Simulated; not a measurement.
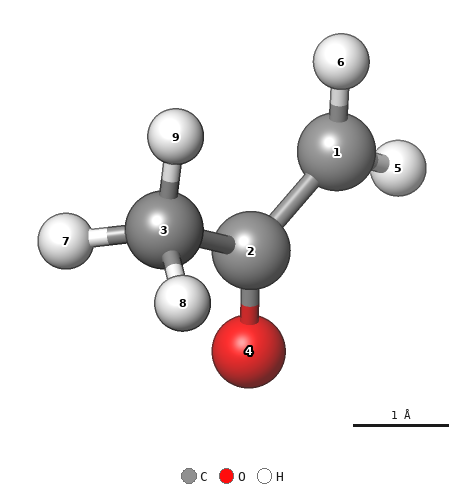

**Figure 1.** The starting structure (ball-and-stick view, seen at a tilt; atoms are numbered from 1 in the order of the input).

# Molecular dynamics, with input and output: C$_{3}$H$_{5}$O (part 1 of 2)

C$_{3}$H$_{5}$O, multiplicity 2, SMILES [CH2]C(C)=O, computed with UKS PBE-d3bjatm/6-31G*.

The geometry comes from this level: PBE0-D4/def2-TZVP. Figures and captions count atoms from 1; the log counts them from 0 in places.

Input file
```yaml
crystal:
  periodic: [false, false, false]
  atoms:
    - {symbol: C, position_ang: [-0.780537, 1.000435, -0.616759]}
    - {symbol: C, position_ang: [0.086968, -0.136328, -0.564055]}
    - {symbol: C, position_ang: [0.540496, -0.661008, 0.775898]}
    - {symbol: O, position_ang: [0.457742, -0.678613, -1.603086]}
    - {symbol: H, position_ang: [-1.095776, 1.362773, -1.587191]}
    - {symbol: H, position_ang: [-1.127201, 1.503869, 0.277221]}
    - {symbol: H, position_ang: [0.234726, -1.704948, 0.870400]}
    - {symbol: H, position_ang: [1.631502, -0.639796, 0.814808]}
    - {symbol: H, position_ang: [0.140480, -0.092585, 1.615562]}
basis:
  gaussian: {orbitals: "6-31G*"}
magnetization: {spin_polarized: true, initial_magnetization: 1}
hamiltonian: {xc: {name: PBE}, dispersion: d3bjatm}
md: {timestep: 1 fs, n_steps: 50, ensemble: nve, temperature: 1000, initial_velocities: maxwell_boltzmann, seed: 199}
```

Command:
```bash
dft run in.yaml --threads 4 --pin off --events-out ev --progress --plain --max-ram 10444MiB
```

What the program printed
```
Functional definition: PBE
  name "PBE"
  cite "Perdew, Burke & Ernzerhof, Phys. Rev. Lett. 77, 3865 (1996) doi:10.1103/PhysRevLett.77.3865"
  parent pbe
  parameter kappa = 0.804
  parameter beta = 0.06672455060314922
  exchange = pbe_x(kappa = kappa, mu = beta*pi^2/3)
  correlation = pbe_c(beta = beta)
852 factors; their error is unknown
mean field evaluation 1: about -5224.3993 eV, gradient 4.0e1 eV
mean field evaluation 2: about -5201.6724 eV, gradient 7.8e1 eV
mean field evaluation 4: about -5231.3512 eV, gradient 3.9e0 eV
mean field evaluation 8: about -5231.4545 eV, gradient 2.9e-1 eV
mean field evaluation 16: about -5231.3913 eV, gradient 2.7e-4 eV
mean field -5231.39131855 eV, -192.2500849925 hartree, gradient 1.6e-5 eV, S^2 0.757783; 1 other end points of the search recorded, 0 dependent functions left out
the calculation of the forces begins
reference -5231.39133644 eV, -192.2500856498 hartree; 16, 15 occupied and 54, 55 virtual orbitals, 852 factors
md step     0: t =     0.00 fs  T =  1000.0 K  F+E_penalty+E_count = -5231.53651410 eV  E_kin = 0.904820 eV  conserved = -5230.63169411 eV  (48 SCF iters)
these checks for a lower state are left out or cut short: starts, cluster_reference, orbital_swaps, neighbouring_geometries, increment
852 factors; their error is unknown
mean field -5231.30229204 eV, -192.2468133283 hartree, gradient 2.6e-5 eV, S^2 0.757915; 0 other end points of the search recorded, 0 dependent functions left out
the calculation of the forces begins
reference -5231.30230996 eV, -192.2468139869 hartree; 16, 15 occupied and 54, 55 virtual orbitals, 852 factors
md step     1: t =     1.00 fs  T =   908.9 K  F+E_penalty+E_count = -5231.44674241 eV  E_kin = 0.822394 eV  conserved = -5230.62434872 eV  (34 SCF iters, 3 dispersion substeps)
[... from here on the SCF iterations and repeated set-up lines of each step are left out, up to the last step ...]
md step     2: t =     2.00 fs  T =   672.0 K  F+E_penalty+E_count = -5231.21896594 eV  E_kin = 0.607999 eV  conserved = -5230.61096675 eV  (35 SCF iters, 3 dispersion substeps)
md step     3: t =     3.00 fs  T =   487.1 K  F+E_penalty+E_count = -5231.04773345 eV  E_kin = 0.440742 eV  conserved = -5230.60699108 eV  (35 SCF iters, 3 dispersion substeps)
md step     4: t =     4.00 fs  T =   431.4 K  F+E_penalty+E_count = -5231.00082281 eV  E_kin = 0.390381 eV  conserved = -5230.61044154 eV  (35 SCF iters, 3 dispersion substeps)
md step     5: t =     5.00 fs  T =   455.0 K  F+E_penalty+E_count = -5231.02718639 eV  E_kin = 0.411651 eV  conserved = -5230.61553519 eV  (35 SCF iters, 3 dispersion substeps)
md step     6: t =     6.00 fs  T =   468.4 K  F+E_penalty+E_count = -5231.04394971 eV  E_kin = 0.423795 eV  conserved = -5230.62015436 eV  (35 SCF iters, 3 dispersion substeps)
md step     7: t =     7.00 fs  T =   410.2 K  F+E_penalty+E_count = -5230.98900828 eV  E_kin = 0.371164 eV  conserved = -5230.61784396 eV  (35 SCF iters, 3 dispersion substeps)
md step     8: t =     8.00 fs  T =   337.1 K  F+E_penalty+E_count = -5230.91216385 eV  E_kin = 0.305044 eV  conserved = -5230.60711985 eV  (35 SCF iters, 3 dispersion substeps)
md step     9: t =     9.00 fs  T =   400.8 K  F+E_penalty+E_count = -5230.96847545 eV  E_kin = 0.362662 eV  conserved = -5230.60581380 eV  (35 SCF iters, 3 dispersion substeps)
md step    10: t =    10.00 fs  T =   606.5 K  F+E_penalty+E_count = -5231.16954354 eV  E_kin = 0.548781 eV  conserved = -5230.62076238 eV  (35 SCF iters, 3 dispersion substeps)
md step    11: t =    11.00 fs  T =   747.2 K  F+E_penalty+E_count = -5231.30495373 eV  E_kin = 0.676044 eV  conserved = -5230.62890976 eV  (35 SCF iters, 3 dispersion substeps)
md step    12: t =    12.00 fs  T =   696.4 K  F+E_penalty+E_count = -5231.25081805 eV  E_kin = 0.630100 eV  conserved = -5230.62071759 eV  (35 SCF iters, 3 dispersion substeps)
md step    13: t =    13.00 fs  T =   552.8 K  F+E_penalty+E_count = -5231.11189413 eV  E_kin = 0.500173 eV  conserved = -5230.61172128 eV  (34 SCF iters, 3 dispersion substeps)
md step    14: t =    14.00 fs  T =   451.9 K  F+E_penalty+E_count = -5231.01949976 eV  E_kin = 0.408855 eV  conserved = -5230.61064477 eV  (32 SCF iters, 3 dispersion substeps)
md step    15: t =    15.00 fs  T =   426.1 K  F+E_penalty+E_count = -5230.99784961 eV  E_kin = 0.385504 eV  conserved = -5230.61234542 eV  (34 SCF iters, 3 dispersion substeps)
md step    16: t =    16.00 fs  T =   445.8 K  F+E_penalty+E_count = -5231.01870639 eV  E_kin = 0.403413 eV  conserved = -5230.61529382 eV  (34 SCF iters, 3 dispersion substeps)
md step    17: t =    17.00 fs  T =   459.6 K  F+E_penalty+E_count = -5231.03471101 eV  E_kin = 0.415839 eV  conserved = -5230.61887179 eV  (34 SCF iters, 3 dispersion substeps)
md step    18: t =    18.00 fs  T =   420.4 K  F+E_penalty+E_count = -5230.99899825 eV  E_kin = 0.380409 eV  conserved = -5230.61858881 eV  (34 SCF iters, 3 dispersion substeps)
md step    19: t =    19.00 fs  T =   350.2 K  F+E_penalty+E_count = -5230.92890925 eV  E_kin = 0.316841 eV  conserved = -5230.61206852 eV  (35 SCF iters, 3 dispersion substeps)
md step    20: t =    20.00 fs  T =   347.0 K  F+E_penalty+E_count = -5230.92330776 eV  E_kin = 0.313969 eV  conserved = -5230.60933891 eV  (35 SCF iters, 3 dispersion substeps)
md step    21: t =    21.00 fs  T =   443.0 K  F+E_penalty+E_count = -5231.01822736 eV  E_kin = 0.400793 eV  conserved = -5230.61743392 eV  (35 SCF iters, 3 dispersion substeps)
md step    22: t =    22.00 fs  T =   532.9 K  F+E_penalty+E_count = -5231.10441137 eV  E_kin = 0.482147 eV  conserved = -5230.62226389 eV  (34 SCF iters, 3 dispersion substeps)
md step    23: t =    23.00 fs  T =   541.3 K  F+E_penalty+E_count = -5231.10824216 eV  E_kin = 0.489735 eV  conserved = -5230.61850759 eV  (34 SCF iters, 3 dispersion substeps)
md step    24: t =    24.00 fs  T =   501.2 K  F+E_penalty+E_count = -5231.06934336 eV  E_kin = 0.453540 eV  conserved = -5230.61580336 eV  (34 SCF iters, 3 dispersion substeps)
md step    25: t =    25.00 fs  T =   456.1 K  F+E_penalty+E_count = -5231.02680570 eV  E_kin = 0.412670 eV  conserved = -5230.61413577 eV  (34 SCF iters, 3 dispersion substeps)
md step    26: t =    26.00 fs  T =   434.0 K  F+E_penalty+E_count = -5231.00484076 eV  E_kin = 0.392700 eV  conserved = -5230.61214115 eV  (34 SCF iters, 3 dispersion substeps)
md step    27: t =    27.00 fs  T =   460.7 K  F+E_penalty+E_count = -5231.02931797 eV  E_kin = 0.416840 eV  conserved = -5230.61247801 eV  (44 SCF iters, 3 dispersion substeps)
md step    28: t =    28.00 fs  T =   527.3 K  F+E_penalty+E_count = -5231.09360495 eV  E_kin = 0.477118 eV  conserved = -5230.61648657 eV  (35 SCF iters, 3 dispersion substeps)
md step    29: t =    29.00 fs  T =   574.1 K  F+E_penalty+E_count = -5231.14067455 eV  E_kin = 0.519502 eV  conserved = -5230.62117234 eV  (35 SCF iters, 3 dispersion substeps)
md step    30: t =    30.00 fs  T =   550.1 K  F+E_penalty+E_count = -5231.11589540 eV  E_kin = 0.497772 eV  conserved = -5230.61812293 eV  (35 SCF iters, 3 dispersion substeps)
md step    31: t =    31.00 fs  T =   508.3 K  F+E_penalty+E_count = -5231.07201351 eV  E_kin = 0.459933 eV  conserved = -5230.61208042 eV  (35 SCF iters, 3 dispersion substeps)
md step    32: t =    32.00 fs  T =   533.5 K  F+E_penalty+E_count = -5231.09669448 eV  E_kin = 0.482707 eV  conserved = -5230.61398708 eV  (34 SCF iters, 3 dispersion substeps)
md step    33: t =    33.00 fs  T =   616.4 K  F+E_penalty+E_count = -5231.17460297 eV  E_kin = 0.557734 eV  conserved = -5230.61686921 eV  (35 SCF iters, 3 dispersion substeps)
md step    34: t =    34.00 fs  T =   700.7 K  F+E_penalty+E_count = -5231.25429175 eV  E_kin = 0.634037 eV  conserved = -5230.62025450 eV  (35 SCF iters, 3 dispersion substeps)
md step    35: t =    35.00 fs  T =   723.3 K  F+E_penalty+E_count = -5231.27613156 eV  E_kin = 0.654437 eV  conserved = -5230.62169408 eV  (35 SCF iters, 3 dispersion substeps)
md step    36: t =    36.00 fs  T =   659.4 K  F+E_penalty+E_count = -5231.21395936 eV  E_kin = 0.596595 eV  conserved = -5230.61736434 eV  (35 SCF iters, 3 dispersion substeps)
md step    37: t =    37.00 fs  T =   568.2 K  F+E_penalty+E_count = -5231.12578124 eV  E_kin = 0.514144 eV  conserved = -5230.61163677 eV  (35 SCF iters, 3 dispersion substeps)
md step    38: t =    38.00 fs  T =   537.6 K  F+E_penalty+E_count = -5231.09618074 eV  E_kin = 0.486434 eV  conserved = -5230.60974674 eV  (35 SCF iters, 3 dispersion substeps)
md step    39: t =    39.00 fs  T =   592.3 K  F+E_penalty+E_count = -5231.15127384 eV  E_kin = 0.535951 eV  conserved = -5230.61532277 eV  (35 SCF iters, 3 dispersion substeps)
md step    40: t =    40.00 fs  T =   645.0 K  F+E_penalty+E_count = -5231.20776992 eV  E_kin = 0.583635 eV  conserved = -5230.62413499 eV  (35 SCF iters, 3 dispersion substeps)
md step    41: t =    41.00 fs  T =   576.1 K  F+E_penalty+E_count = -5231.14499243 eV  E_kin = 0.521231 eV  conserved = -5230.62376130 eV  (36 SCF iters, 3 dispersion substeps)
md step    42: t =    42.00 fs  T =   402.5 K  F+E_penalty+E_count = -5230.97750531 eV  E_kin = 0.364189 eV  conserved = -5230.61331646 eV  (35 SCF iters, 3 dispersion substeps)
md step    43: t =    43.00 fs  T =   286.7 K  F+E_penalty+E_count = -5230.86490667 eV  E_kin = 0.259383 eV  conserved = -5230.60552382 eV  (35 SCF iters, 3 dispersion substeps)
md step    44: t =    44.00 fs  T =   348.6 K  F+E_penalty+E_count = -5230.92553927 eV  E_kin = 0.315431 eV  conserved = -5230.61010818 eV  (37 SCF iters, 3 dispersion substeps)
md step    45: t =    45.00 fs  T =   512.1 K  F+E_penalty+E_count = -5231.08621863 eV  E_kin = 0.463392 eV  conserved = -5230.62282642 eV  (37 SCF iters, 3 dispersion substeps)
md step    46: t =    46.00 fs  T =   588.7 K  F+E_penalty+E_count = -5231.15804614 eV  E_kin = 0.532696 eV  conserved = -5230.62534975 eV  (37 SCF iters, 3 dispersion substeps)
md step    47: t =    47.00 fs  T =   521.7 K  F+E_penalty+E_count = -5231.08889793 eV  E_kin = 0.472055 eV  conserved = -5230.61684281 eV  (36 SCF iters, 3 dispersion substeps)
md step    48: t =    48.00 fs  T =   429.2 K  F+E_penalty+E_count = -5230.99611825 eV  E_kin = 0.388310 eV  conserved = -5230.60780778 eV  (37 SCF iters, 3 dispersion substeps)
md step    49: t =    49.00 fs  T =   450.4 K  F+E_penalty+E_count = -5231.01406383 eV  E_kin = 0.407488 eV  conserved = -5230.60657582 eV  (37 SCF iters, 3 dispersion substeps)
these checks for a lower state are left out or cut short: starts, cluster_reference, orbital_swaps, neighbouring_geometries, increment
852 factors; their error is unknown
mean field -5231.01512576 eV, -192.2362601621 hartree, gradient 2.2e-5 eV, S^2 0.759226; 0 other end points of the search recorded, 0 dependent functions left out
the calculation of the forces begins
reference -5231.01514481 eV, -192.2362608623 hartree; 16, 15 occupied and 54, 55 virtual orbitals, 852 factors
852 factors; their error is unknown
mean field evaluation 416: about -5231.0151 eV, gradient 2.1e-3 eV
mean field -5231.01512576 eV, -192.2362601621 hartree, gradient 2.2e-5 eV, S^2 0.759226; 4 other end points of the search recorded, 0 dependent functions left out
the calculation of the forces begins
reference -5231.01514481 eV, -192.2362608623 hartree; 16, 15 occupied and 54, 55 virtual orbitals, 852 factors
md step    50: t =    50.00 fs  T =   602.0 K  F+E_penalty+E_count = -5231.15971541 eV  E_kin = 0.544741 eV  conserved = -5230.61497416 eV  (67 SCF iters, 3 dispersion substeps)
```

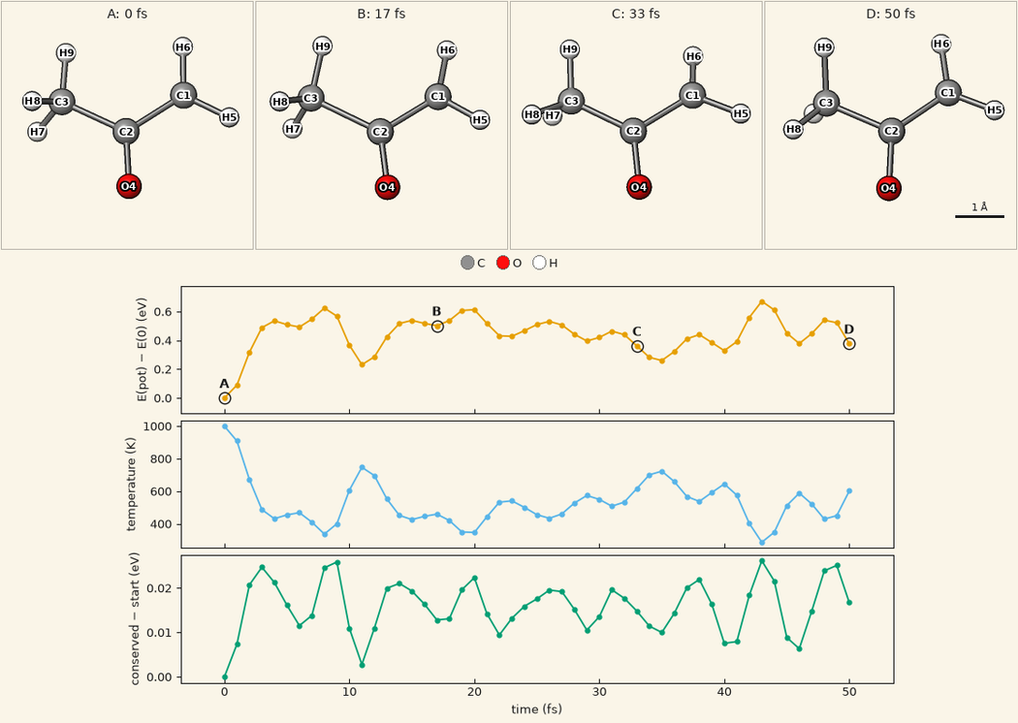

**Figure 2.** Frames of the molecular dynamics (ball-and-stick, seen at a tilt) above the curves, on which the letters mark them. The trajectory kept here has 51 frames over 50 fs. The temperature starts at 1000 K, ranges from 287 to 1000 K and averages 531 K over the second half. The potential energy ends 0.377 eV above its first value. The conserved quantity stays within 0.026 eV. After an unweighted best fit of the last frame on the first, the root-mean-square displacement is 0.30 Å.

```
Total energy: -5231.15973446 eV, -192.2415744341 hartree
Atom 0 at    -0.853297     1.017921    -0.577129 Å, force     0.391502    -0.511172     1.931899 eV/Å
Atom 1 at     0.089855    -0.086044    -0.593701 Å, force     0.205835    -1.349696    -0.059645 eV/Å
Atom 2 at     0.531199    -0.660339     0.741827 Å, force    -0.796663    -0.202552     1.644148 eV/Å
Atom 3 at     0.539069    -0.725465    -1.596580 Å, force    -0.960548     1.554207     0.268223 eV/Å
Atom 4 at    -1.154907     1.464578    -1.492920 Å, force    -0.503330     0.589370    -0.881612 eV/Å
Atom 5 at    -1.255311     1.371992     0.447472 Å, force     0.530180    -0.401603    -1.736190 eV/Å
Atom 6 at    -0.242400    -1.470454     1.133611 Å, force     1.408061     1.232767    -0.842351 eV/Å
Atom 7 at     1.515281    -1.132003     0.491501 Å, force    -0.525625     0.108694     0.786701 eV/Å
Atom 8 at     0.573617     0.123349     1.594877 Å, force     0.250587    -1.020015    -1.111172 eV/Å
Dipole moment:    -0.264251     0.310547     0.415372 e Å
```

Trajectory as extended XYZ (Å, eV, eV/Å), 23 of the 51 frames kept, from step=0 to step=50
```
9
Properties=species:S:1:pos:R:3:forces:R:3 step=0 time_fs=0.0 energy=-5231.53651 temperature=1000.0
C    -0.7805    1.0004   -0.6168   -0.0824   0.1128   0.0754
C     0.0870   -0.1363   -0.5641   -0.3003   0.4366   0.8151
C     0.5405   -0.6610    0.7759   -0.0297   0.0442   0.0986
O     0.4577   -0.6786   -1.6031    0.5199  -0.7579  -1.4160
H    -1.0958    1.3628   -1.5872   -0.1226   0.1439  -0.3205
H    -1.1272    1.5039    0.2772   -0.1589   0.2247   0.3041
H     0.2347   -1.7049    0.8704   -0.0840  -0.3589   0.0628
H     1.6315   -0.6398    0.8148    0.3711  -0.0118   0.0447
H     0.1405   -0.0926    1.6156   -0.1132   0.1662   0.3358
9
Properties=species:S:1:pos:R:3:forces:R:3 step=2 time_fs=2.0 energy=-5231.21897 temperature=672.0
C    -0.7845    0.9982   -0.6270    0.4671  -0.4278  -2.4457
C     0.1049   -0.1380   -0.5507   -1.1301   0.5753  -0.4062
C     0.5373   -0.6652    0.7695    1.1922  -0.5264   3.0009
O     0.4468   -0.6672   -1.6104    0.7662  -0.8844  -1.1046
H    -1.1056    1.4013   -1.6429    0.4414  -0.5774   1.2673
H    -1.1124    1.4480    0.2459   -0.9488   1.2449   1.8861
H     0.2383   -1.7299    1.0364    0.1491   0.7302  -0.9347
H     1.7057   -0.6783    0.8283   -1.7501   0.1764  -0.0108
H     0.1036   -0.0955    1.6795    0.8130  -0.3108  -1.2524
9
Properties=species:S:1:pos:R:3:forces:R:3 step=5 time_fs=5.0 energy=-5231.02719 temperature=455.0
C    -0.7881    0.9933   -0.6538    0.1143   0.3618   1.3849
C     0.1245   -0.1372   -0.5341   -1.7435   0.3730  -1.8462
C     0.5395   -0.6751    0.7786    1.1150  -0.9591   3.8085
O     0.4339   -0.6541   -1.6260    0.8684  -0.7653  -0.2434
H    -1.0899    1.4185   -1.6404    0.3103  -0.4575   0.6952
H    -1.1483    1.4388    0.3038   -0.1269   0.0728  -0.7313
H     0.2536   -1.7139    1.2097    0.0326   0.7696  -1.8430
H     1.6944   -0.7217    0.8473   -1.4446   0.3698  -0.0356
H     0.1068   -0.1173    1.6864    0.8745   0.2348  -1.1892
```

The run behind this (9 atoms in its input) took 35 s (wall time) on 4 threads of Arm Neoverse V2. The host was shared, so the time is rough. The program was a development build.
